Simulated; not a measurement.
# Angle-resolved view of trilayer T-MoS2, part 3 of 3

How far below the vacuum do the levels of trilayer T-MoS2 lie, and where along the normal do they sit?

DFT, LDA, plane-wave PAW, default files, scalar-relativistic.

So far. Step 2 (The crystal that the slab is cut from): At the Fermi level the DOS is 1.10 states/eV a cell, and on the broadened curves S 3p holds 50 % of the total there.

The database entry behind the starting cell has ideal inner coordinates that were not refined, so it need not match the best structure at ambient conditions.

## (4) Bands by layer (continued)

Window up to 2.5 eV. Shell moments, by row:

```
element  shell  occupied states an atom  centre of occupied part (eV)  rms width of occupied part (eV)  centre up to the window's top (eV)  rms width up to the window's top (eV)
      S     3s                    1.761                        -12.18                            3.151                                 -12                                  3.506
      S     3p                    4.227                        -4.032                            2.076                              -3.293                                  2.639
     Mo     5s                   0.5151                        -10.66                            4.485                              -9.362                                  5.655
     Mo    5p*                   0.3075                        -4.604                            3.552                              -2.807                                   4.13
     Mo     4d                    5.203                        -4.257                            3.209                              -2.293                                  3.683
```

Table of broadened DOS, unweighted empty DOS by E, zero at the Fermi level; read off at these points:

```
E (eV)  broadened DOS, unweighted empty DOS (states/eV/cell)
 -0.93                                                4.5e-5
 -0.72                                               0.00182
 -0.53                                                0.0340
 -0.33                                                 0.302
 -0.03                                                  2.20
  0.17                                                  4.09
  0.38                                                  5.57
  0.57                                                  6.68
  0.78                                                  7.16
  0.97                                                  6.92
  1.27                                                  6.00
  1.48                                                  6.05
  1.68                                                  6.04
  1.88                                                  4.72
```

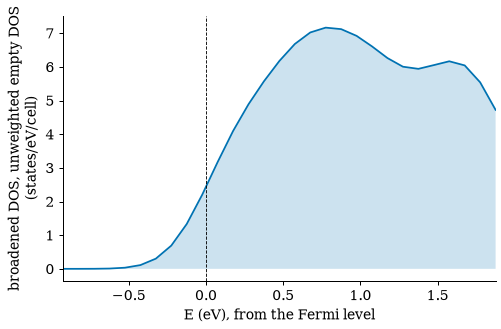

Broadened DOS, unweighted empty DOS, plotted against E.

The spectra weight each projected shell by its atomic cross section (Dirac–Hartree–Slater) and angular factor, for linear light with the analyser at 0° from the polarisation. Broadening, on top of any smearing of the DOS itself: a Gaussian of 0.45 eV and a Lorentzian of 0.2 eV plus 0.03 times the binding energy (full widths), Fermi edge at 300 K. Each atom is damped by exp[−depth/(λ cos θ)], θ = 60° from the normal, λ from the universal curve. Curves are cut 10 eV under the photon energy, above any shell that the free atom's threshold puts out of reach, or at the lower edge of the window: 11.2 eV at 21.2 eV, 17.1 eV at 150 eV, 17.1 eV at 900 eV, 17.1 eV at 1486.7 eV and 17.1 eV at 9251.7 eV. A star in tables and legends marks shells that hold the states left over by the projection (1.1 % of the filled ones), a stand-in for orbitals that the files don't project on. Dipole terms alone, which is rough above 3 keV; no background, satellites or final-state effects.

Share of each shell in the spectrum's area (%), by photon energy:

```
shell  21.2 eV  150 eV  900 eV  1486.7 eV  9251.7 eV
 S 3s      0.0    27.6    32.5       41.6       79.9
 S 3p     45.7    61.1    23.9       18.3        4.3
Mo 5s      0.0     0.5     0.9        1.3        6.4
Mo 4d     54.2    10.8    42.6       38.5        9.0
```

Cross sections used, in Mb an electron:

```
shell  21.2 eV  150 eV  900 eV  1486.7 eV  9251.7 eV
 S 3s        -   0.067  0.0028     9.8e-4     1.0e-5
 S 3p      1.1   0.071  0.0011     2.5e-4     5.0e-7
Mo 5s    0.022  0.0084  5.2e-4     2.2e-4     5.6e-6
Mo 4d      5.0   0.047  0.0033     8.4e-4     1.5e-6
```

Regions along c: top from 20.0 to 26.3 Å, middle from 12.8 to 17.5 Å.

States with weight above 0.08 nearest the zero at K of the zone, within the window kept, -7.3 to 2.8 eV (levels that the program groups as degenerate share a row):

```
E (eV)  weight, total  weight, top  weight, middle
 -3.84           2.00         0.98            0.00
 -3.75           1.00         0.18            0.18
 -3.18           2.00         0.22            0.80
 -2.98           1.00         0.12            0.55
  0.17           2.00         0.37            0.86
  0.54           1.00         0.41            0.03
  0.60           1.00         0.42            0.02
  0.78           2.00         0.85            0.06
  0.82           1.00         0.01            0.98
  0.86           2.00         0.42            0.90
```

States with weight above 0.08 nearest the zero at Γ of the zone, within the window kept, -7.3 to 2.8 eV (levels that the program groups as degenerate share a row):

```
E (eV)  weight, total  weight, top  weight, middle
 -1.73           1.00         0.31            0.23
 -1.06           1.00         0.29            0.25
 -0.96           2.00         0.70            0.38
 -0.96           2.00         0.86            0.02
 -0.92           2.00         0.18            1.60
 -0.38           2.00         0.25            1.03
 -0.23           2.00         0.52            0.02
 -0.13           1.00         0.20            0.21
 -0.11           2.00         0.30            0.87
  0.23           1.00         0.09            0.53
```

States with weight above 0.08 nearest the zero at M of the zone, within the window kept, -7.3 to 2.8 eV (levels that the program groups as degenerate share a row):

```
E (eV)  weight, total  weight, top  weight, middle
 -2.00           1.00         0.34            0.08
 -1.91           1.00         0.13            0.50
 -1.79           1.00         0.15            0.50
 -1.64           1.00         0.28            0.01
 -1.40           1.00         0.15            0.45
  1.12           1.00         0.49            0.00
  1.12           1.00         0.49            0.00
  1.17           1.00         0.00            1.00
  1.76           1.00         0.25            0.39
  1.90           1.00         0.43            0.01
```

The largest force component on a free atom is 0.125 eV/Å. The relaxation held a dispersion term that this run leaves out, so the two needn't agree; the term doesn't enter the levels. At the Fermi level the DOS is 3.69 states/eV a cell, and on the broadened curves Mo 4d holds 53 % of the total there.

## (5) What came out

* work function: 5.38 eV
* Mo 4d centre of the filled part above −10 eV, from the plotted curve, middle: -3.42 eV

**Reading.** The Fermi level of trilayer T-MoS2 lies 5.38 eV below the vacuum. At 21.2 eV the valence spectrum has its highest listed peaks within 10.8 eV at 1.0 eV (Mo 4d), 2.6 eV (S 3p), 4.0 eV (Mo 4d) and 5.5 eV (S 3p). At 1486.7 eV the valence spectrum has its highest listed peaks within 13 eV at 0.9 eV (Mo 4d) and 4.0 eV (Mo 4d), and the deeper S 3s line at 13.2 eV is higher still. The shell named is the one with most of the intensity, cross sections included, not always the one with most states there. In the main run, from 1486.7 eV towards hard X-rays the S 3s share grows by 38 points, as its cross section falls more slowly with photon energy than those of the shells it gains on. The run has no spin polarisation and ends without a clear gap; magnetic or distorted states weren't searched for. This polytype is metastable: the H form is the stable one, and the T form distorts to T′ in a doubled cell. Small or evenly spaced maxima in the DOS and spectra can be ripples of the k-mesh.

What the underlying runs cost (MoS2, cutoff 420 eV), all on 4 threads of Arm Neoverse V1, shared host:

| run | level | atoms | k-mesh | dense mesh | wall time |
| --- | --- | --- | --- | --- | --- |
| SCF, fields at the nuclei and DOS | LDA | 3 | 10×10×10 | 14×14×14 | 6.9 s |
| relaxation of atoms | LDA+D3(BJ) | 9 | 12×12×1 | – | 26 s |
| SCF, states at listed k-points, fields at the nuclei and DOS | LDA | 9 | 12×12×1 | – | 18 s |

[Logs are printed without paths, hosts, clocks, repeated set-up lines and the standing remarks that a program may print on its own settings, such as how far it seeks lower states.]

[Hosts, paths, dates, database ids (printed as entryN), source tags and the programs' standing remarks are cut or masked in the printed files.]

[Maps of the electrostatic potential energy from the program leave out the sawtooth potential of an applied field or a dipole correction, so their vacuum need not be flat; work functions include it.]
